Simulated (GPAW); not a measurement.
# X-ray absorption near the S K edge of CdS

Greenockite (CdS) in the hexagonal space group P6₃mc, a = 4.150 Å and c = 6.737 Å. The nearest neighbours of the S atom in question are four Cd at 2.53 to 2.54 Å. GPAW gave the spectrum, with PBE and dipole transitions into the empty bands. One of the 12 atoms of the repeated cell carries a full core hole. Each line is drawn as a Gaussian of 0.9 eV full width that widens to 3.5 eV at 25 eV.

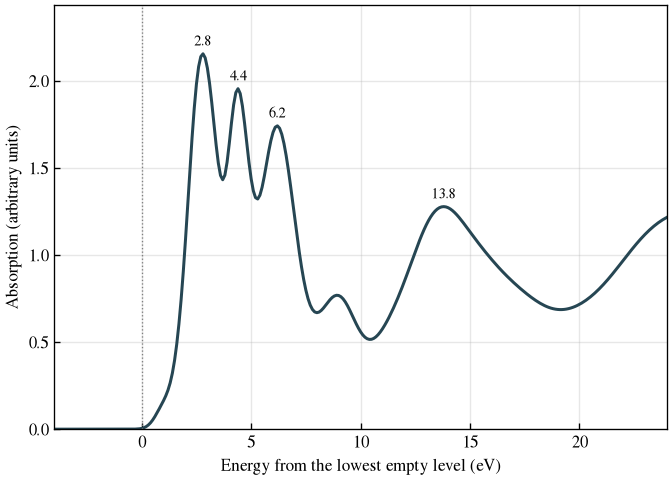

The strongest maximum lies 2.8 eV above the lowest empty level, with others at 4.4 eV, 6.2 eV, 8.9 eV and 13.8 eV (91 %, 81 %, 36 % and 59 % of its height). With holes 7.2 Å apart the shape may not be converged with the size of the cell.

Values given without a source come from calculations.

Wall times of the underlying runs (GPAW, PBE, CdS, cutoff 430 eV), all on 4 MPI ranks of Intel Xeon Platinum 8488C (Sapphire Rapids), shared host:

| run | atoms | k-mesh | spectrum's k-mesh | empty bands | core hole | wall time |
| --- | --- | --- | --- | --- | --- | --- |
| SCF | 4 | 7×7×4 | – | – | – | 12 s |
| core-level spectrum | 12 | 3×3×3 | 4×4×4 | 182 | FCH | 4.1 min |
